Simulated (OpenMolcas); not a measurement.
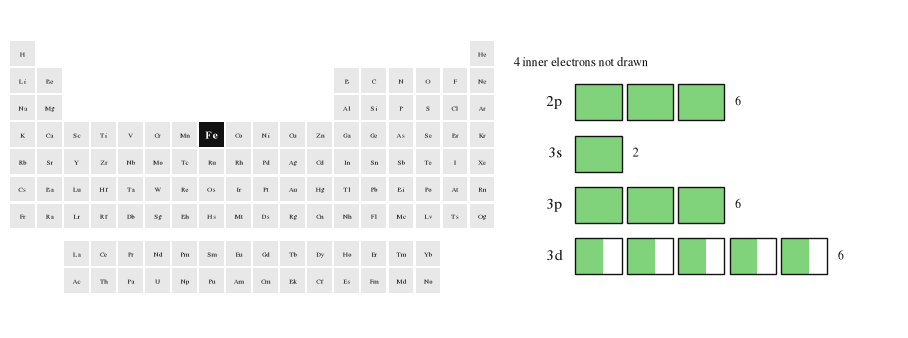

Left, the place of iron in the periodic table; right, the outer shells of the leading configuration of the lowest level: a box for each of the 2l + 1 orbitals, shaded by the share of the shell that is filled, with the electron count at the right.

Multiconfigurational calculation for Fe²⁺ (part 1 of 2)

- system: Fe²⁺, among 6 point charges of −2 e at 1.88 Å, octahedron (Oh), whose field is part of the energies.
- method: state-averaged CASSCF, active space 6 electrons in the shell 3d, basis ANO-RCC-VTZP, DKH2 scalar Hamiltonian, spin-orbit coupling by RASSI with atomic mean-field integrals (OpenMolcas)

Results in brief:

| quantity | value |
| --- | --- |
| outcome | converged |
| energy of the lowest spin-free term | −1277.31572 hartree |
| energy of the lowest spin-orbit level | −1277.31724 hartree |
| largest spread among components of a term | 0.0 cm⁻¹ |
| hardware | 1 CPU thread, shared host |
| wall time | 38 s |

Remarks:

Without dynamic correlation the splittings between terms come out too large, often by 20 to 50 %. Limits: point charges lack covalency, field too small at true ligand charges; small active space favours high spin, ground spin may be wrong.

Input:
```
&GATEWAY
Coord
1

Fe 0.0 0.0 0.0
Basis=ANO-RCC-VTZP
Group=XYZ
NoMove
AngMom=0.0 0.0 0.0
AMFI
XField
3 Angstrom 0
1.880000 0.000000 0.000000 -2.000000
0.000000 1.880000 0.000000 -2.000000
0.000000 0.000000 1.880000 -2.000000
&SEWARD
&RASSCF
FileOrb=start.orb
Symmetry=1
Spin=5
nActEl=6 0 0
Inactive=3 6
Ras2=5 0
CIRoot=5 5 1
SDav=5
CIMx=300
Iter=120 100
PrWF=0.3
OrbListing=Nothing
MaxOrb=0
SupSym
1
15 4 5 6 7 8 12 13 14 15 16 17 18 19 20 21
0
LevShft=1.5
>>> COPY $Project.JobIph JOB001
&RASSCF
FileOrb=start.orb
Symmetry=1
Spin=3
nActEl=6 0 0
Inactive=3 6
Ras2=5 0
CIRoot=45 45 1
SDav=45
CIMx=300
Iter=120 100
PrWF=0.3
OrbListing=Nothing
MaxOrb=0
SupSym
1
15 4 5 6 7 8 12 13 14 15 16 17 18 19 20 21
0
>>> COPY $Project.JobIph JOB002
&RASSCF
FileOrb=start.orb
Symmetry=1
Spin=1
nActEl=6 0 0
Inactive=3 6
Ras2=5 0
CIRoot=50 50 1
SDav=50
CIMx=300
Iter=120 100
PrWF=0.3
OrbListing=Nothing
MaxOrb=0
SupSym
1
15 4 5 6 7 8 12 13 14 15 16 17 18 19 20 21
0
>>> COPY $Project.JobIph JOB003
&RASSI
NrOfJobIphs=3 5 45 50
1 2 3 4 5
1 2 3 4 5 6 7 8 9 10 11 12 13 14 15 16 17 18 19 20 21 22 23 24 25 26 27
28 29 30 31 32 33 34 35 36 37 38 39 40 41 42 43 44 45
1 2 3 4 5 6 7 8 9 10 11 12 13 14 15 16 17 18 19 20 21 22 23 24 25 26 27
28 29 30 31 32 33 34 35 36 37 38 39 40 41 42 43 44 45 46 47 48 49 50
IphNames
JOB001
JOB002
JOB003
EJob
SpinOrbit
DIPRint=1.0
SOCoupling=1000.0
Subsets=2
Property=9
'ANGMOM' 1 'ANGMOM' 2 'ANGMOM' 3 'MLTPL  1' 1 'MLTPL  1' 2 'MLTPL  1' 3
'AMFI' 1 'AMFI' 2 'AMFI' 3
SOProperty=3
'ANGMOM' 1 'ANGMOM' 2 'ANGMOM' 3
```

The file start.orb holds starting orbitals from an earlier step. A driver script formed the levels outside the program, from RASSI's spin-orbit matrix and the active-space energies, averaged over the components of each term or state.

Launched with:
```bash
OMP_NUM_THREADS=1 MOLCAS_MEM=1689 MOLCAS_PROJECT=a pymolcas a.inp > a.log  # once for each step of the input, in one work folder
```

The program's output (extracts):
```
--- SEWARD ---
Basis set label: FE.ANO-RCC...6S5P3D2F1G.

      Electronic valence basis set:
      ------------------
      Associated Effective Charge  26.000000 au
      Associated Actual Charge     26.000000 au
      Nuclear Model: Point charge

      Shell  nPrim  nBasis  Cartesian Spherical Contaminant
         s      21       6        X
         p      15       5        X
         d      10       3                 X
         f       6       2                 X
         g       4       1                 X
                  Relativistic Douglas-Kroll-Hess integrals:
                    - DKH order of Hamiltonian: 2
                    - DKH order of Properties : 0
                  Atomic mean-field integrals
--- RASSCF ---
Wave function specifications:
      -----------------------------

      Number of closed shell electrons          18
      Number of electrons in active shells       6
      Max number of holes in RAS1 space          0
      Max nr of electrons in RAS3 space          0
      Number of inactive orbitals                9
      Number of active orbitals                  5
      Number of secondary orbitals              45
      Spin quantum number                      2.0
      State symmetry                             1
Orbital specifications:
      -----------------------

      Symmetry species                           1   2
                                                ag  au
      Frozen orbitals                            0   0
      Inactive orbitals                          3   6
      Active orbitals                            5   0
      RAS1 orbitals                              0   0
      RAS2 orbitals                              5   0
      RAS3 orbitals                              0   0
      Secondary orbitals                        22  23
      Deleted orbitals                           0   0
      Number of basis functions                 30  29
      Number of CSFs                             5
      Number of root(s) required                 5
      Iter CI   SX   CI       RASSCF       Energy    max ROT     max BLB   max BLB  Level Ln srch  Step   QN
          iter iter root      energy       change     param      element    value   shift minimum  type update
 Nr of preliminary CI iterations:   1
      Total energies have been shifted. Add                -1000.00 au
        1   1   12    0  -277.24999739    0.00E+00   1.04E-01*   6  14 1  1.88E-01*  0.35   0.00    SX    NO
        2   1   12    0  -277.28799079   -3.80E-02* -3.95E-02    5  11 2  1.21E-01*  0.44   0.00    SX    NO
        3   1   12    0  -277.29711959   -9.13E-03* -2.15E-02    6  12 2 -5.87E-02*  0.38   0.00    SX    NO
        4   1   11    0  -277.29944444   -2.32E-03*  1.43E-02    6  12 2  3.53E-02*  0.41   0.00    SX    NO
        5   1   11    0  -277.30018071   -7.36E-04*  3.34E-03    6  12 2 -2.17E-02*  0.39   0.65    QN   YES
        6   1   10    0  -277.30052989   -3.49E-04*  1.15E-03    6  14 1  1.91E-03*  0.39   1.05    QN   YES
        7   1    9    0  -277.30054050   -1.06E-05* -7.00E-04    6  14 1  5.20E-04*  0.39   1.61    LS   YES
        8   1    9    0  -277.30054229   -1.79E-06* -2.97E-04    6  12 2  5.65E-04*  0.39   1.00    QN   YES
        9   1    7    0  -277.30054276   -4.66E-07* -5.38E-05    6  14 1 -5.24E-05   0.39   1.14    QN   YES
       10   1    7    0  -277.30054277   -1.39E-08*  1.12E-05    4  10 2 -1.73E-05   0.39   1.14    QN   YES
       11   1    5    0  -277.30054277   -5.91E-10   1.49E-06    6  12 2 -4.49E-06   0.39   1.14    QN   YES
      Convergence after 11 iterations
       12   1    5    0  -277.30054277   -1.34E-11   1.49E-06    5  11 2 -2.47E-07   0.39   1.14    QN   YES
      Natural orbitals and occupation numbers for root  1
      sym 1:   1.000000   1.000000   1.000000   2.000000   1.000000
      Natural orbitals and occupation numbers for root  2
      sym 1:   1.000000   2.000000   1.000000   1.000000   1.000000
      Natural orbitals and occupation numbers for root  3
      sym 1:   2.000000   1.000000   1.000000   1.000000   1.000000
::    RASSCF root number  1 Total energy:  -1277.31572038
::    RASSCF root number  2 Total energy:  -1277.31572038
::    RASSCF root number  3 Total energy:  -1277.31572038
::    RASSCF root number  4 Total energy:  -1277.27777636
::    RASSCF root number  5 Total energy:  -1277.27777636
--- RASSCF ---
Wave function specifications:
      -----------------------------

      Number of closed shell electrons          18
      Number of electrons in active shells       6
      Max number of holes in RAS1 space          0
      Max nr of electrons in RAS3 space          0
      Number of inactive orbitals                9
      Number of active orbitals                  5
      Number of secondary orbitals              45
      Spin quantum number                      1.0
      State symmetry                             1
Orbital specifications:
      -----------------------

      Symmetry species                           1   2
                                                ag  au
      Frozen orbitals                            0   0
      Inactive orbitals                          3   6
      Active orbitals                            5   0
      RAS1 orbitals                              0   0
      RAS2 orbitals                              5   0
      RAS3 orbitals                              0   0
      Secondary orbitals                        22  23
      Deleted orbitals                           0   0
      Number of basis functions                 30  29
      Number of CSFs                            45
      Number of root(s) required                45
      Iter CI   SX   CI       RASSCF       Energy    max ROT     max BLB   max BLB  Level Ln srch  Step   QN
          iter iter root      energy       change     param      element    value   shift minimum  type update
 Nr of preliminary CI iterations:   1
      Total energies have been shifted. Add                -1000.00 au
        1   1   11    0  -277.14735598    0.00E+00   6.98E-02    4  12 1 -1.90E-02*  0.00   0.00    SX    NO
        2   1   15    0  -277.14151694    5.84E-03* -1.03E-01*   6  10 2 -5.81E-02*  0.00   0.00    SX    NO
        3   1   21    0  -277.13682145    4.70E-03*  2.34E-01*   6  10 2  9.31E-02*  0.00   0.00    SX    NO
        4   1   13    0  -277.01746984    1.19E-01* -2.25E-01*   6  10 2 -2.41E-01*  0.00   0.00    SX    NO
        5   1   21    0  -277.07896431   -6.15E-02*  1.25E-01*   6  10 2  2.97E-01*  0.00   0.56    SX   YES
        6   1   11    0  -277.13201982   -5.31E-02* -4.71E-02    4  12 1  4.29E-02*  0.00   0.78    QN   YES
        7   1   15    0  -277.14303991   -1.10E-02*  4.15E-02    6  10 2 -4.80E-02*  0.00   1.36    QN   YES
        8   1   16    0  -277.14796325   -4.92E-03* -6.52E-03    6  10 2 -3.06E-02*  0.00   1.09    QN   YES
        9   1   15    0  -277.14864426   -6.81E-04* -7.95E-03    6  10 2 -8.58E-03*  0.00   1.25    QN   YES
       10   1   14    0  -277.14873009   -8.58E-05*  2.47E-03    4  17 1  1.39E-03*  0.00   0.77    QN   YES
       11   1   11    0  -277.14874289   -1.28E-05* -1.34E-04    4  12 1 -2.59E-04*  0.00   0.98    QN   YES
       12   1   10    0  -277.14874299   -1.08E-07* -1.98E-05    6  10 2 -5.25E-05   0.00   0.94    QN   YES
       13   1    7    0  -277.14874300   -2.20E-09   1.92E-06    6  10 2 -5.74E-06   0.00   1.11    QN   YES
      Convergence after 13 iterations
       14   1    7    0  -277.14874300   -4.00E-11   1.92E-06    6  10 2  2.84E-07   0.00   1.11    QN   YES
      Natural orbitals and occupation numbers for root  1
      sym 1:   1.904692   1.594944   0.442967   1.361882   0.695515
      Natural orbitals and occupation numbers for root  2
      sym 1:   1.902173   1.770154   1.186084   0.891087   0.250501
      Natural orbitals and occupation numbers for root  3
      sym 1:   1.903647   1.702828   0.328015   1.252764   0.812746
::    RASSCF root number  1 Total energy:  -1277.22995758
::    RASSCF root number  2 Total energy:  -1277.22995758
::    RASSCF root number  3 Total energy:  -1277.22995758
::    RASSCF root number  4 Total energy:  -1277.21881481
::    RASSCF root number  5 Total energy:  -1277.21881481
::    RASSCF root number  6 Total energy:  -1277.21881481
::    RASSCF root number  7 Total energy:  -1277.21042006
::    RASSCF root number  8 Total energy:  -1277.21042006
::    RASSCF root number  9 Total energy:  -1277.21042006
::    RASSCF root number 10 Total energy:  -1277.20020558
::    RASSCF root number 11 Total energy:  -1277.20020558
::    RASSCF root number 12 Total energy:  -1277.19444393
::    RASSCF root number 13 Total energy:  -1277.19444393
::    RASSCF root number 14 Total energy:  -1277.19444393
::    RASSCF root number 15 Total energy:  -1277.19271575
::    RASSCF root number 16 Total energy:  -1277.19271575
::    RASSCF root number 17 Total energy:  -1277.19271575
::    RASSCF root number 18 Total energy:  -1277.17954152
::    RASSCF root number 19 Total energy:  -1277.17833306
::    RASSCF root number 20 Total energy:  -1277.17833306
::    RASSCF root number 21 Total energy:  -1277.17833306
::    RASSCF root number 22 Total energy:  -1277.17451725
::    RASSCF root number 23 Total energy:  -1277.17451725
::    RASSCF root number 24 Total energy:  -1277.17451725
::    RASSCF root number 25 Total energy:  -1277.16777119
::    RASSCF root number 26 Total energy:  -1277.16777119
::    RASSCF root number 27 Total energy:  -1277.15865867
::    RASSCF root number 28 Total energy:  -1277.14470458
::    RASSCF root number 29 Total energy:  -1277.14470458
::    RASSCF root number 30 Total energy:  -1277.14470458
--- RASSCF ---
Wave function specifications:
      -----------------------------

      Number of closed shell electrons          18
      Number of electrons in active shells       6
      Max number of holes in RAS1 space          0
      Max nr of electrons in RAS3 space          0
      Number of inactive orbitals                9
      Number of active orbitals                  5
      Number of secondary orbitals              45
      Spin quantum number                      0.0
      State symmetry                             1
Orbital specifications:
      -----------------------

      Symmetry species                           1   2
                                                ag  au
      Frozen orbitals                            0   0
      Inactive orbitals                          3   6
      Active orbitals                            5   0
      RAS1 orbitals                              0   0
      RAS2 orbitals                              5   0
      RAS3 orbitals                              0   0
      Secondary orbitals                        22  23
      Deleted orbitals                           0   0
      Number of basis functions                 30  29
      Number of CSFs                            50
      Number of root(s) required                50
      Iter CI   SX   CI       RASSCF       Energy    max ROT     max BLB   max BLB  Level Ln srch  Step   QN
          iter iter root      energy       change     param      element    value   shift minimum  type update
 Nr of preliminary CI iterations:   1
      Total energies have been shifted. Add                -1000.00 au
        1   1   12    0  -277.07354825    0.00E+00  -3.07E-02    4  12 1 -9.51E-03*  0.00   0.00    SX    NO
        2   1   15    0  -277.07258609    9.62E-04*  5.05E-02    6  12 2 -2.18E-02*  0.00   0.00    SX    NO
        3   1   20    0  -277.07044479    2.14E-03* -1.11E-01*   6  12 2  3.81E-02*  0.00   0.00    SX    NO
        4   1   15    0  -277.04950646    2.09E-02*  1.46E-01*   4  12 1  9.59E-02*  0.00   0.00    SX    NO
        5   1   22    0  -277.04749424    2.01E-03*  1.04E-01*   6  12 2  1.30E-01*  0.00   0.46    SX   YES
        6   1   14    0  -277.06990496   -2.24E-02* -1.35E-02    4  17 1  1.79E-02*  0.00   0.79    QN   YES
        7   1   15    0  -277.07006018   -1.55E-04*  5.86E-02    4  12 1  3.79E-02*  0.00   0.55    SX   YES
        8   1   20    0  -277.07118150   -1.12E-03*  6.49E-02    6  12 2  3.81E-02*  0.00   0.53    SX   YES
        9   1   15    0  -277.06830822    2.87E-03*  4.97E-02    4  12 1  4.41E-02*  0.00   0.42    SX   YES
       10   1   16    0  -277.07317849   -4.87E-03* -1.80E-02    6  12 2  2.28E-02*  0.00   0.74    QN   YES
        ...
       47   1   14    0  -277.07387025   -4.32E-04*  2.76E-03    4  12 1  2.33E-03*  0.00   0.80    QN   YES
       48   1   14    0  -277.07390437   -3.41E-05*  1.09E-03    4  12 1  6.79E-04*  0.00   1.38    QN   YES
       49   1   10    0  -277.07390712   -2.75E-06*  6.11E-05    4  12 1 -4.15E-05   0.00   0.95    QN   YES
       50   1    5    0  -277.07390713   -9.29E-09  -9.65E-07    6  12 2 -6.43E-07   0.00   0.98    QN   YES
      Convergence after 50 iterations
       51   1    5    0  -277.07390713   -1.59E-12  -9.65E-07    6   9 2  1.71E-07   0.00   0.98    QN   YES
      Natural orbitals and occupation numbers for root  1
      sym 1:   1.927208   1.927208   1.927208   0.109187   0.109187
      Natural orbitals and occupation numbers for root  2
      sym 1:   1.952218   1.704605   1.249767   0.325261   0.768149
      Natural orbitals and occupation numbers for root  3
      sym 1:   1.007717   1.952156   1.946261   0.995177   0.098690
::    RASSCF root number  1 Total energy:  -1277.19841331
::    RASSCF root number  2 Total energy:  -1277.18348879
::    RASSCF root number  3 Total energy:  -1277.18348879
::    RASSCF root number  4 Total energy:  -1277.18348879
::    RASSCF root number  5 Total energy:  -1277.16693021
::    RASSCF root number  6 Total energy:  -1277.16693021
::    RASSCF root number  7 Total energy:  -1277.16693021
::    RASSCF root number  8 Total energy:  -1277.15619194
::    RASSCF root number  9 Total energy:  -1277.15619194
::    RASSCF root number 10 Total energy:  -1277.15295616
::    RASSCF root number 11 Total energy:  -1277.14409358
::    RASSCF root number 12 Total energy:  -1277.14409358
::    RASSCF root number 13 Total energy:  -1277.14409358
::    RASSCF root number 14 Total energy:  -1277.14345608
::    RASSCF root number 15 Total energy:  -1277.14345608
::    RASSCF root number 16 Total energy:  -1277.14345608
::    RASSCF root number 17 Total energy:  -1277.14283151
::    RASSCF root number 18 Total energy:  -1277.12774628
::    RASSCF root number 19 Total energy:  -1277.12774628
::    RASSCF root number 20 Total energy:  -1277.12286701
::    RASSCF root number 21 Total energy:  -1277.12286701
::    RASSCF root number 22 Total energy:  -1277.12286701
::    RASSCF root number 23 Total energy:  -1277.11471620
::    RASSCF root number 24 Total energy:  -1277.11471620
::    RASSCF root number 25 Total energy:  -1277.11471620
::    RASSCF root number 26 Total energy:  -1277.10486865
::    RASSCF root number 27 Total energy:  -1277.08895237
::    RASSCF root number 28 Total energy:  -1277.08895237
::    RASSCF root number 29 Total energy:  -1277.07988414
::    RASSCF root number 30 Total energy:  -1277.07185858
```

(Continued in part 2.)
